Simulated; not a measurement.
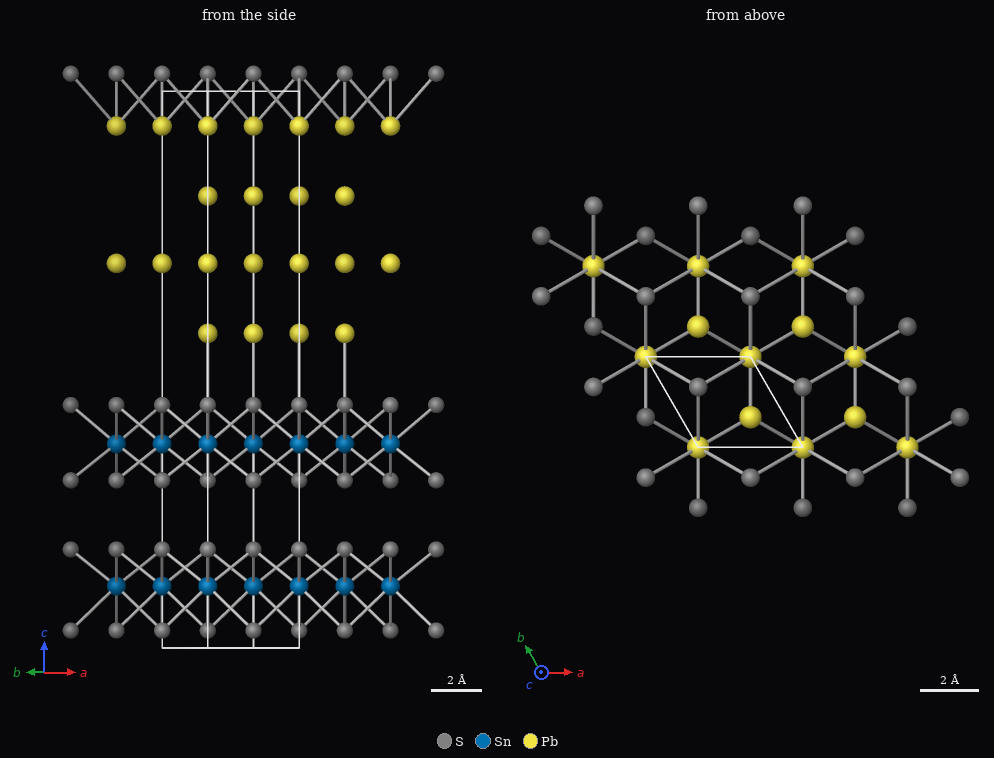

A ball-and-stick picture of a periodic stack of two materials, seen from the side and from above; the box is the simulation cell in a reduced setting, and 2×2 cells are drawn in the plane (a layer on the cell's face shows at both ends).

> Name the layers and the planes on which they meet.

SnS2 (0 0 1) (P-3m1, 6 atoms) and Pb (0 0 1) (P6_3/mmc, 4 atoms).

> Give the in-plane cell and the period of the stack.

The in-plane vectors are 3.67 and 3.67 Å long, those of SnS2, to which Pb is strained; the stack repeats after 22.4 Å.

The atoms and the stacking vector were relaxed with DFT PBE+D3(BJ), scalar-relativistic, plane waves, PAW, the in-plane cell held. The two parents, named as they started, are listed structures, not always the stable forms, and thin layers can change their stacking on relaxation.

Timing: the PBE+D3(BJ) cell relaxation behind this (10 atoms in its input) took 2 min (wall time) on 4 threads of Intel Xeon Platinum 8488C (Sapphire Rapids), with a peak memory of 1 GiB. The host was shared with other jobs. The program was a development build.
